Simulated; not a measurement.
## Run report: C$_{7}$Ge (charge +1), single-point calculation

C$_{7}$Ge, charge +1, multiplicity 2, computed with UKS revPBE-D4/def2-TZVP.

The geometry comes from this level: PBE-D4/def2-SVP.

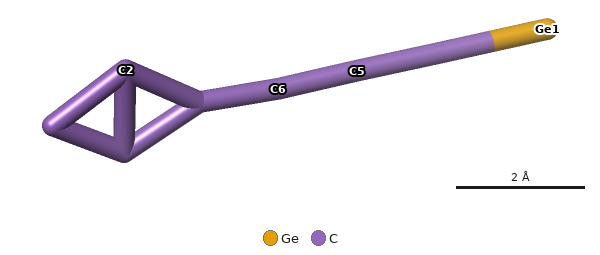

Figure 1. The structure as given in the input (stick view, seen at a tilt; atoms are numbered from 1 in the order of the input). Sticks mark near contacts. Bond lengths as drawn: C–C 1.29 to 1.53 Å and C–Ge 1.87 Å.

Input
```yaml
crystal:
  periodic: [false, false, false]
  atoms:
    - {symbol: Ge, position_ang: [-1.849118, 0.471614, -4.269067]}
    - {symbol: C, position_ang: [0.819124, 0.594148, 2.224762]}
    - {symbol: C, position_ang: [0.999651, -0.917445, 2.032340]}
    - {symbol: C, position_ang: [1.379376, -0.277364, 3.216112]}
    - {symbol: C, position_ang: [-0.597543, 0.101030, -1.401316]}
    - {symbol: C, position_ang: [-0.078565, -0.069614, -0.218229]}
    - {symbol: C, position_ang: [-1.107248, 0.247986, -2.571846]}
    - {symbol: C, position_ang: [0.434313, -0.150356, 0.987263]}
basis:
  gaussian: {orbitals: def2-TZVP, initial_orbitals: start.molden}
total_charge: 1
magnetization: {spin_polarized: true, initial_magnetization: 1}
hamiltonian: {xc: {name: revPBE}, dispersion: d4}
scf: {omitted_lower_state_checks: [starts]}
output: {orbitals: {seedname: orbitals}}
```

Hardware: 4 threads of Arm Neoverse V2, 23 GiB of memory available, shared host.

Run as:
```bash
dft run in.yaml --threads 4 --pin off --events-out ev --progress --plain --max-ram 4787MiB
```

The program's output
```
Functional definition: revPBE
  name "revPBE"
  cite "Zhang & Yang, Phys. Rev. Lett. 80, 890 (1998) doi:10.1103/PhysRevLett.80.890"
  cite "Perdew, Burke & Ernzerhof, Phys. Rev. Lett. 77, 3865 (1996) doi:10.1103/PhysRevLett.77.3865"
  parameter kappa = 1.245
  parameter beta = 0.06672455060314922
  exchange = pbe_x(kappa = kappa, mu = beta*pi^2/3)
  correlation = pbe_c(beta = beta)
these checks for a lower state are left out or cut short: starts
1618 factors; their error is unknown
mean field evaluation 1: about -63755.1388 eV, gradient 8.8e0 eV
mean field evaluation 2: about -63755.3057 eV, gradient 3.9e-1 eV
mean field evaluation 4: about -63755.3358 eV, gradient 8.4e-1 eV
mean field evaluation 8: about -63755.3153 eV, gradient 9.8e-3 eV
mean field -63755.31530975 eV, -2342.9646227284 hartree, gradient 1.8e-5 eV, S^2 0.761001; 0 other end points of the search recorded, 0 dependent functions left out
reference -63755.31536371 eV, -2342.9646247116 hartree; 37, 36 occupied and 228, 229 virtual orbitals, 1618 factors
Total energy: -63755.99858420 eV, -2342.9897326015 hartree
Checks for a lower state left out: starts
```

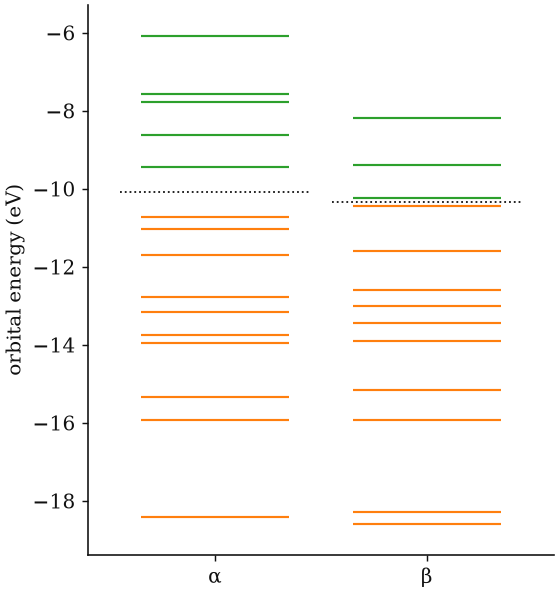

Figure 2. Orbital energies near the frontier for α and β spins; the dotted line parts filled from empty levels, and levels within 0.02 eV of each other stand side by side. α: highest filled −10.71 eV, lowest empty −9.43 eV, 1.28 eV apart; β: highest filled −10.45 eV, lowest empty −10.23 eV, 0.22 eV apart.

Results in brief

```tsv
quantity	value
outcome	converged
total energy	−63755.9986 eV
mean-field energy	−63755.3154 eV
dispersion energy	−0.6832 eV
⟨S²⟩	0.761
SCF solution under orbital rotations	stable
HOMO (either spin)	−10.45 eV
LUMO (either spin)	−10.23 eV
wall time	6.5 s (CPU time 23 s)
peak memory	0.42 GiB
```
